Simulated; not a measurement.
**Single-point calculation of EuAg4Sb2 (part 1 of 2)**

The run: single-point calculation of EuAg4Sb2 (R-3m, 7 atoms in the cell). Method and program: DFT, PBEsol, plane waves, PAW, Ueff = 6 eV on Ag d, spin-polarised.

The structure derives from an entry of the Crystallography Open Database. Figures and captions count atoms from 1; the log counts them from 0 in places.

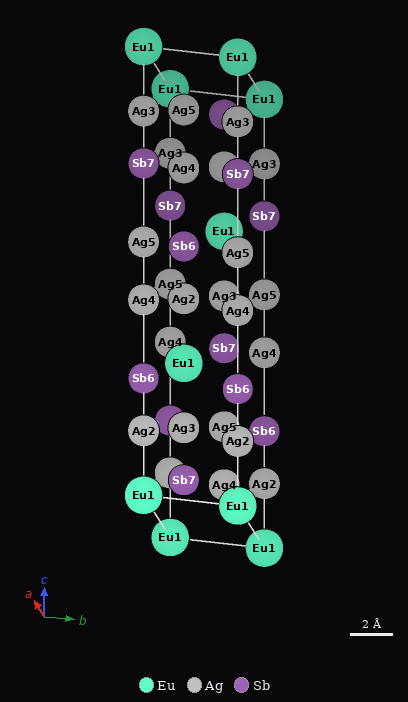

Figure 1. The structure as given in the input (spheres-only view of the cell 3 times as large as that of the calculation, set on its symmetry axes, seen at an oblique angle; atoms are numbered from 1 in the order of the input). An atom can appear more than once, as a periodic image.

### Input file
```yaml
crystal:
  lattice:
    - [2.3255819427, 1.3426753622, 8.0245513167]
    - [-2.3255819427, 1.3426753622, 8.0245513167]
    - [0.0, -2.6853507196, 8.0245513175]
  atoms:
    - { symbol: Eu, position: [0.0, 0.0, 0.0], spin: 7.48 }
    - { symbol: Ag, position: [0.1437759216, 0.1437759216, 0.1437759216] }
    - { symbol: Ag, position: [0.8562240784, 0.8562240784, 0.8562240784] }
    - { symbol: Ag, position: [0.4354156658, 0.4354156658, 0.4354156658] }
    - { symbol: Ag, position: [0.5645843342, 0.5645843342, 0.5645843342] }
    - { symbol: Sb, position: [0.2604696633, 0.2604696633, 0.2604696633] }
    - { symbol: Sb, position: [0.7395303367, 0.7395303367, 0.7395303367] }
basis:
  ecutwfc: 420
kpoints:
  mp_grid: { grid: [9, 9, 9] }
hamiltonian:
  xc: pbesol
  hubbard: { sites: [{ species: Ag, l: d, u_eff: 6.0 }], double_counting: fll }
scf:
  occupations: { method: gaussian, width: 0.05 }
  lower_state_search: "off"
output:
  forces: true
  eigenvalues: true
  stress: true
magnetization:
  spin_polarized: true
```

Command:
```bash
dft run input.yaml --threads 8 --pin off --max-ram 14336MiB --backend cpu --events-out ev --progress --plain --runs-dir out
```

### The program's output
```
basis.fft_grid_basis auto: the FFT boxes are laid along the combinations [[1, 0, -1], [0, 1, -1], [0, 0, 1]] of the cell's own vectors, 4.651, 4.651 and 8.462 Å long. The dense box has 32×32×60 points. Along the cell's own vectors, as sized, it would have 60×60×60, 3.52 times as many. Of the 12 symmetry operations that the crystal satisfies within crystal.symmetry.tolerance (time reversal apart; of a slab, those that keep its plane) the dense box along the cell's own vectors carries 12, and the one as laid loses 8 of those. basis.fft_grid_basis: typed keeps the cell's own vectors: state it where this run's energies or levels are differenced outside the engine with another run's, or held beside a run that keeps those vectors.
Eu: projections on atomic orbitals take those of the free atom [Kr 4d10] 4f7 5s2 5p6 5d0 6s2, of charge +0.00 (hamiltonian.pseudopotentials.projection_atoms); the dataset's partial waves leave at most 1.0e-3 of an orbital's norm unspanned inside its sphere
Ag: projections on atomic orbitals take those of the free atom [Ar 3d10] 4s2 4p6 4d10 5s1, of charge +0.00 (hamiltonian.pseudopotentials.projection_atoms); the dataset's partial waves leave at most 1.2e-5 of an orbital's norm unspanned inside its sphere
Sb: projections on atomic orbitals take those of the free atom [Kr] 4d10 5s2 5p3, of charge +0.00 (hamiltonian.pseudopotentials.projection_atoms); the dataset's partial waves leave at most 3.6e-6 of an orbital's norm unspanned inside its sphere
Engine: dft, aarch64-unknown-linux-gnu
Pseudopotentials: kind: paw
Pseudopotential: Eu, paw, valence charge 17, recommended cutoff 420 eV (normal), Eu.paw
Pseudopotential: Ag, paw, valence charge 19, recommended cutoff 420 eV (normal), Ag.paw
Pseudopotential: Sb, paw, valence charge 15, recommended cutoff 420 eV (normal), Sb.paw
Functional definition: PBEsol
  exchange = pbesol_x
  correlation = pbesol_c
Crystal: 7 atoms, lattice volume = 150.340 Å³
Basis set: ecut = 420 eV, 2937 PW (Γ), FFT grids on a1−a3, a2−a3, a3, exchange–correlation on 64×64×120 points (8 copies of the dense FFT grid, shifted against one another)
Bands: 79, of which v1, the nominal top of the filled ones, is band 62 counted from 1 (61 counted from 0)
Symmetry: 12 space group operations
Space group: R-3m (ITA 166), of the structure as read, at distance tolerance 5.3e-5 Å
Magnetic group: BNS 166.97 (UNI 1327), of the structure as read, at distance tolerance 5.3e-5 Å
k-points: 85 of 729
Non-local potential: Eu, projectors of the file, l = 0: 3, l = 1: 2, l = 2: 2, l = 3: 3
Non-local potential: Ag, projectors of the file, l = 0: 3, l = 1: 2, l = 2: 2, l = 3: 1
Non-local potential: Sb, projectors of the file, l = 0: 2, l = 1: 2, l = 2: 2, l = 3: 2
PAW form: soft (Blöchl's): semilocal exchange-correlation on the pseudo side does not see the compensation charge
PAW frozen core: Eu, regenerated for the run's functional, and the local potential with it (the file was generated under x = pbe(κ = 0.804, μ = 0.2195149727645171), c = pbe(β = 0.06672455060314922))
PAW frozen core: Ag, regenerated for the run's functional, and the local potential with it (the file was generated under x = pbe(κ = 0.804, μ = 0.2195149727645171), c = pbe(β = 0.06672455060314922))
PAW frozen core: Sb, regenerated for the run's functional, and the local potential with it (the file was generated under x = pbe(κ = 0.804, μ = 0.2195149727645171), c = pbe(β = 0.06672455060314922))
PAW one-centre angular grid: Eu, 590 points (default); XC on 64 Gauss nodes
PAW one-centre angular grid: Ag, 590 points (default); XC on 64 Gauss nodes
PAW one-centre angular grid: Sb, 590 points (default); XC on 64 Gauss nodes
Initial density: superposition of atomic densities (chi_scale 0.1, normalization cell)
Starting moments: Σ|m| = 7.48 μB on 1 of 7 sites
Initial wavefunctions: pseudopotential atomic-orbital guess
Functional: x = pbesol(κ = 0.804, μ = 0.12345679012345678), c = pbesol(β = 0.046)
SCF iter   1: F=—  HF=-51570.061285 eV  |F-HF|=—  |Δ(HF+E_count)|=         —  Δρ=1.61e-1 (↑1.61e-1 ↓1.17e-1)  dr2=1.18e1  dr2_m=2.58e1  M=7.147 μB ∫|m|=7.602 μB  β_m=1.00  ethr=3.10e-3  ⟨swp⟩=6.0  Hψ=46106  notcnv=0  defer=16
preconditioner: auto → Kerker (q_TF=auto, 2.639 Å⁻¹)  [metal: Δε(μ)=0.004 eV  Ē_g=15.061 eV  σ=0.050 eV  W_gap=0.04  n_scr=42 (ndim 8)  ℏωp=28.6 eV  f_vac=0.000  D(μ)=1.17/eV (n_scr^D=2)]
spin=Collinear: Kerker preconditioning applied to the charge; magnetization (m = ρ↑ − ρ↓) channel mixes plain (no charge-response kernel on spin).
SCF iter   2: F=—  HF=-51563.774424 eV  |F-HF|=—  |Δ(HF+E_count)|=    6.29e0  Δρ=3.10e-2 (↑3.10e-2 ↓1.99e-2)  dr2=3.98e0  dr2_m=5.91e-1  M=7.009 μB ∫|m|=7.321 μB  β_m=1.00  ethr=3.10e-3  ⟨swp⟩=3.4  Hψ=30007  notcnv=0  defer=1358
SCF iter   3: F=—  HF=-51565.196651 eV  |F-HF|=—  |Δ(HF+E_count)|=    1.42e0  Δρ=8.33e-3 (↑8.33e-3 ↓6.47e-3)  dr2=8.16e-1  dr2_m=1.09e-2  M=6.905 μB ∫|m|=7.123 μB  β_m=0.30  ethr=3.10e-3  ⟨swp⟩=3.0  Hψ=20354  notcnv=0  defer=1348
SCF iter   4: F=—  HF=-51567.961027 eV  |F-HF|=—  |Δ(HF+E_count)|=    2.76e0  Δρ=1.18e-2 (↑1.18e-2 ↓5.31e-3)  dr2=5.62e-1  dr2_m=2.49e-2  M=6.979 μB ∫|m|=7.196 μB  β_m=1.00  ethr=6.63e-4  ⟨swp⟩=2.9  Hψ=21647  notcnv=0  defer=1351
SCF iter   5: F=—  HF=-51569.356200 eV  |F-HF|=—  |Δ(HF+E_count)|=    1.40e0  Δρ=1.52e-2 (↑1.52e-2 ↓4.06e-3)  dr2=2.74e-1  dr2_m=9.45e-2  M=6.743 μB ∫|m|=6.940 μB  β_m=0.30  ethr=4.57e-4  ⟨swp⟩=3.2  Hψ=26816  notcnv=0  defer=1411
SCF iter   6: F=—  HF=-51569.900194 eV  |F-HF|=—  |Δ(HF+E_count)|=   5.44e-1  Δρ=7.82e-3 (↑7.82e-3 ↓2.56e-3)  dr2=1.77e-1  dr2_m=1.29e-2  M=6.948 μB ∫|m|=7.127 μB  β_m=1.00  ethr=2.23e-4  ⟨swp⟩=3.2  Hψ=20957  notcnv=0  defer=1408
SCF iter   7: F=—  HF=-51570.164985 eV  |F-HF|=—  |Δ(HF+E_count)|=   2.65e-1  Δρ=6.94e-3 (↑6.94e-3 ↓1.35e-3)  dr2=5.70e-2  dr2_m=2.11e-2  M=6.802 μB ∫|m|=6.981 μB  β_m=0.30  ethr=1.44e-4  ⟨swp⟩=3.0  Hψ=22777  notcnv=0  defer=1420
SCF iter   8: F=—  HF=-51570.273214 eV  |F-HF|=—  |Δ(HF+E_count)|=   1.08e-1  Δρ=6.45e-3 (↑6.45e-3 ↓1.38e-3)  dr2=8.77e-2  dr2_m=1.07e-2  M=6.933 μB ∫|m|=7.103 μB  β_m=1.00  ethr=4.64e-5  ⟨swp⟩=2.4  Hψ=24448  notcnv=0  defer=1419
SCF iter   9: F=—  HF=-51570.323648 eV  |F-HF|=—  |Δ(HF+E_count)|=   5.04e-2  Δρ=2.35e-3 (↑2.35e-3 ↓8.75e-4)  dr2=1.30e-2  dr2_m=1.53e-3  M=6.899 μB ∫|m|=7.067 μB  β_m=1.00  ethr=4.64e-5  ⟨swp⟩=2.7  Hψ=18312  notcnv=0  defer=1417
SCF iter  10: F=—  HF=-51570.343077 eV  |F-HF|=—  |Δ(HF+E_count)|=   1.94e-2  Δρ=1.09e-3 (↑1.09e-3 ↓3.66e-4)  dr2=3.13e-3  dr2_m=2.97e-4  M=6.889 μB ∫|m|=7.059 μB  β_m=0.30  ethr=1.06e-5  ⟨swp⟩=2.2  Hψ=18697  notcnv=0  defer=1417
Mixer restart at iter 10: flushing history
spin-set hold released at iteration 10 (site moments contracting): the magnetisation degrees of freedom join the quasi-Newton model from the next iteration; the mixer history was flushed
SCF iter  11: F=—  HF=-51570.350448 eV  |F-HF|=—  |Δ(HF+E_count)|=   7.37e-3  Δρ=1.06e-3 (↑1.06e-3 ↓3.39e-4)  dr2=7.75e-4  dr2_m=6.50e-4  M=6.866 μB ∫|m|=7.039 μB  β_m=0.39  ethr=2.55e-6  ⟨swp⟩=2.5  Hψ=20980  notcnv=0  defer=1417
SCF iter  12: F=—  HF=-51570.356166 eV  |F-HF|=—  |Δ(HF+E_count)|=   5.72e-3  Δρ=2.20e-3 (↑2.20e-3 ↓2.94e-4)  dr2=9.66e-3  dr2_m=1.37e-3  M=6.901 μB ∫|m|=7.070 μB  β_m=0.21  ethr=6.30e-7  ⟨swp⟩=2.5  Hψ=21282  notcnv=0  defer=1421  recentre
SCF iter  13: F=—  HF=-51570.355997 eV  |F-HF|=—  |Δ(HF+E_count)|=   1.69e-4  Δρ=6.38e-4 (↑6.38e-4 ↓2.36e-4)  dr2=2.28e-4  dr2_m=2.56e-4  M=6.870 μB ∫|m|=7.043 μB  β_m=0.63  ethr=6.30e-7  ⟨swp⟩=2.5  Hψ=22721  notcnv=0  defer=1430
SCF iter  14: F=—  HF=-51570.357883 eV  |F-HF|=—  |Δ(HF+E_count)|=   1.89e-3  Δρ=3.02e-4 (↑3.02e-4 ↓1.99e-5)  dr2=1.37e-4  dr2_m=3.22e-5  M=6.871 μB ∫|m|=7.043 μB  β_m=0.81  ethr=1.85e-7  ⟨swp⟩=2.0  Hψ=19892  notcnv=0  defer=1429
SCF iter  15: F=—  HF=-51570.357868 eV  |F-HF|=—  |Δ(HF+E_count)|=   1.52e-5  Δρ=1.73e-5 (↑1.73e-5 ↓1.12e-5)  dr2=9.33e-7  dr2_m=2.24e-7  M=6.874 μB ∫|m|=7.046 μB  β_m=0.84  ethr=1.12e-7  ⟨swp⟩=2.0  Hψ=12720  notcnv=0  defer=1429
SCF iter  16: F=—  HF=-51570.357862 eV  |F-HF|=—  |Δ(HF+E_count)|=   5.30e-6  Δρ=4.01e-5 (↑4.01e-5 ↓4.58e-6)  dr2=3.43e-6  dr2_m=5.39e-7  M=6.875 μB ∫|m|=7.047 μB  β_m=0.84  ethr=7.59e-10  ⟨swp⟩=2.0  Hψ=18856  notcnv=0  defer=1428
SCF iter  17: F=—  HF=-51570.357862 eV  |F-HF|=—  |Δ(HF+E_count)|=   2.22e-7  Δρ=1.69e-6 (↑1.46e-6 ↓1.69e-6)  dr2=1.11e-7  dr2_m=4.76e-10  M=6.874 μB ∫|m|=7.046 μB  β_m=0.86  ethr=7.59e-10  ⟨swp⟩=2.0  Hψ=18448  notcnv=0  defer=1428
SCF iter  18: F=-51570.357862 eV  HF=-51570.357862 eV  |F-HF|=2.61e-9  |Δ(HF+E_count)|=   1.21e-8  Δρ=7.91e-7 (↑7.21e-7 ↓7.91e-7)  dr2=4.33e-9  dr2_m=2.56e-10  M=6.874 μB ∫|m|=7.046 μB  ethr=8.13e-11  ⟨swp⟩=11.2  Hψ=58892  notcnv=0
SCF 1 converged in 18 iterations: F = -51570.357862 eV  dr2 = 4.33e-9
  greatest PAW one-centre occupation: 1.001 electrons in one spin orbital (limit 2), on the Ag atom at site 4 (counted from 0), in its partial waves of l = 0
```

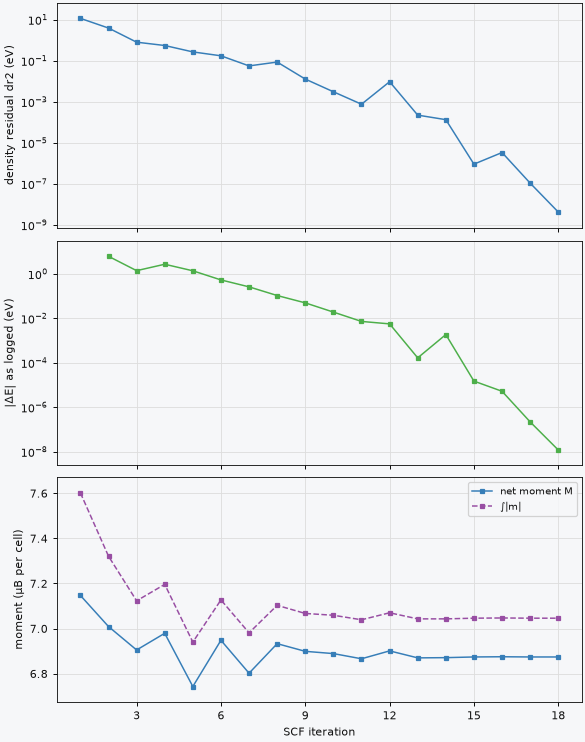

Figure 2. Convergence of the self-consistent field: density residual dr2, size of the energy change and magnetic moment against the SCF iteration. The residual falls unevenly and jumps up by a factor of two or more 2 times on the way down. The net moment goes from 7.1 to 6.9 μB per cell.

```
SCF converged after 18 iterations
Magnetization: 6.8745 μB (64.9372 up, 58.0628 down)
Absolute magnetization: 7.0513 μB (∫|ρ↑−ρ↓|, with the PAW one-centre terms)
Spin contamination: 0.0614 ħ² per cell (⟨S²⟩ above its minimum at these occupations)
Per-site moments (μB) at R_I (Å): [(6.743330736185194, 1.3230873670814878), (0.0011321941879094638, 1.1588134618176225), (0.0011321941879111955, 1.1588134618176236), (-0.0031441944499357704, 1.1450780085690935), (-0.0031441944499365567, 1.1450780085690937), (-0.02191693239746828, 1.1450780085690937), (-0.021916932397468572, 1.1450780085690935)]
Free energy (F): -51570.357862 eV
Harris-Foulkes:  -51570.357862 eV  (|F-HF|=2.61e-9)
Internal energy: -51570.354840 eV  (E = F + TS)
E sigma→0 (E₀):  -51570.356351 eV
Entropy (-TS):   -0.003022 eV (-0.432 meV/atom)
Fermi energy:    14.581024 eV
```

The run behind this (7 atoms in its input) took 43 s of wall time on 8 threads of Arm Neoverse V1, with a peak memory of 2.1 GiB. The host was shared, and the program was a development build.
